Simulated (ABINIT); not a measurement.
# Phonon dispersion of Rb

Rb in the cubic space group Im3̄m, a = 5.677 Å. The plot shows phonons computed with PBE in ABINIT by density-functional perturbation theory on 4 × 4 × 4 wavevectors (a plane-wave cutoff of 544 eV and 8 × 8 × 8 k-points), at the computed lattice constants. The density of states beside it is slightly smoothed.

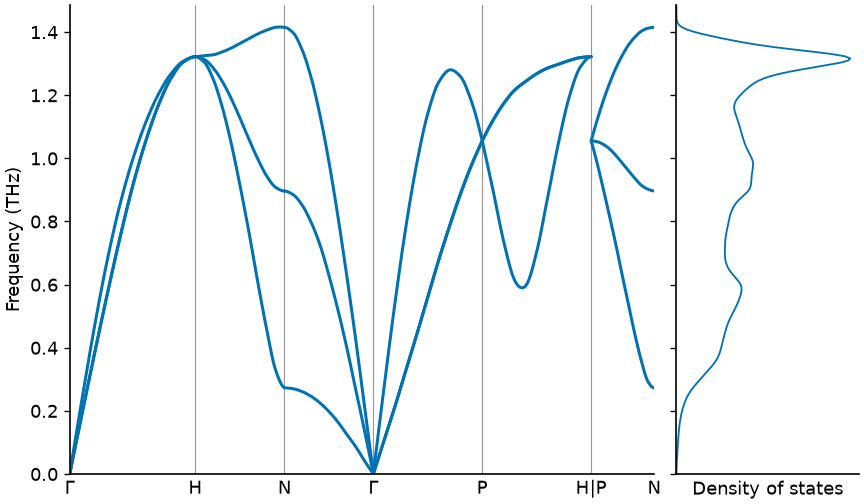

One atom in the primitive cell leaves just the three acoustic branches. On the lines shown the spectrum ends at 1.42 THz, at N. Half of the modes lie below 0.96 THz, and the density of states is highest near 1.32 THz. The slopes of the acoustic branches next to Γ give speeds of sound towards H of 1.1 km/s for the two transverse waves and 1.4 km/s for the longitudinal one. Along Γ–P, for example, the two lowest branches coincide: they are the transverse acoustic pair, which reaches 1.06 THz at P.

Measured cost of this study's runs, whether or not they are used above (ABINIT, PBE, Rb, 1 atom, k-mesh 8×8×8, cutoff 20 Ha), on shared hosts:

| run | q-mesh | hardware | wall time |
| --- | --- | --- | --- |
| single point | – | 4 MPI ranks of AMD EPYC 7R43 (Zen 3) | 9.3 s |
| phonons by linear response | 4×4×4 | 4 MPI ranks of AMD EPYC 7R43 (Zen 3) | 16 min |
| phonon dispersion | 4×4×4 | 1 thread of AMD EPYC 7R43 (Zen 3) | 0.8 s |

Each time is that of one step. Some steps read the files of earlier runs, which need not all be listed here.
